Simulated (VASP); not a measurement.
# VO2: electronic free energy of the static lattice less the lowest against volume, fitted and tested on a withheld row

The database entry behind the starting cell differs from later determinations by our own check (a about 0.6 % short), so it need not match the best structure at ambient conditions.

System: VO2, 2 V and 4 O in the cell, space group P4_2/mnm. From the study “A VASP study of VO2 (PBEsol + U): structure first, properties next”.

Method: PBEsol, DFT+U (V d 5 eV), spin-polarised from a ferromagnetic start; plane waves and PAW (V_sv, O) (VASP 6.6.1). Settings shared by all rows: PAW datasets (V_sv, O), PAW release PBE 64, 5×5×7 k-mesh, ENCUT 520 eV, ISMEAR 0, SIGMA 0.05 eV, starting moments 1.089 1.089 -0.056 -0.056 -0.056 -0.056 μB. The run is spin-polarised, with a total moment of 2.00 μB a cell. Semilocal functionals usually underestimate gaps. Only a few collinear orders were tried, on the cell as listed. No search among competing phases was made, and a listed structure need not be the one stable at ambient conditions. All values are for a static lattice at zero temperature.

Each row is one run; the cell is scaled evenly and the fractional positions agree within 0.0002.

Results; the value marked ? is withheld:

```tsv
volume (Å³/atom)	electronic free energy of the static lattice less the lowest (meV/atom)
9.4827	?
9.6845	14.01
9.8862	3.53
10.088	0.00
10.29	2.67
10.492	10.95
10.693	24.27
```

**Question.** Choose a law, fit it, and give the withheld electronic free energy of the static lattice less the lowest (volume = 9.4827 Å³/atom).

**Law.** Energy against volume follows the Birch–Murnaghan form, which is a polynomial in the Eulerian strain: third order, a cubic in t = (V/10.088)^(−2/3) − 1. In symbols, E = c0 + c1 t + c2 t² + c3 t³, with electronic free energy of the static lattice less the lowest in meV/atom.

**Fit.** Least squares on 6 rows gives c0 = -0.012664, c1 = 25.2498, c2 = 17460.9 and c3 = 1569.3.

```tsv
volume (Å³/atom)	t	computed	fit	computed − fit
9.6845	0.027587	14.01	14.005	0.005
9.8862	0.013562	3.53	3.545	-0.015
10.088	0	0.00	-0.013	0.013
10.29	-0.01313	2.67	2.663	0.007
10.492	-0.025838	10.95	10.965	-0.015
10.693	-0.038084	24.27	24.265	0.005
```

The slope vanishes at t = -7.23e-4, so the minimum lies at V = 10.088 × (1 + t)^(−3/2) = 10.1 Å³/atom. There B = V d²E/dV² = (4/9)(1 + t)² (d²E/dt²) / V = 246 GPa.

Shape and fractional positions are held, so this modulus can lie above that of a cell free to relax.

**Prediction.** At volume = 9.4827 Å³/atom, t = 0.042114, so the law predicts 32.137 meV/atom. The computed value is 32.18 meV/atom, 0.043 above the prediction. The row lies beyond the fitted rows, so this is an extrapolation. The miss is 3.9 times the rms residual of the fit, 0.011.

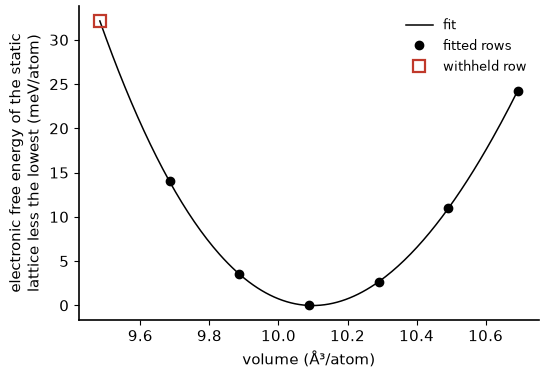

The rows, the fitted law and the withheld row.

Measured cost of this study's runs, whether or not they are used above (VASP, SCF, PBEsol+U, spin-polarised, VO2, 6 atoms, k-mesh 5×5×7, cutoff 520 eV): 7 runs, 25 to 27 s each, on 8 MPI ranks of AMD EPYC 7R43 (Zen 3), shared host.

[Lines on the potential files, build, host, timing and source positions are cut from VASP's logs without a mark.]

[Logs are printed without paths, hosts, clocks, repeated set-up lines and the standing remarks that a program may print on its own settings, such as how far it seeks lower states.]

[Hosts, paths, dates, database ids (printed as entryN), source tags and the programs' standing remarks are cut or masked in the printed files.]

[A measured line is paired with the nearest computed mode of its activity, which favours agreement.]

[In band tables of VASP the shares of atoms and orbitals are scaled to a sum of 1 inside the atoms' spheres.]
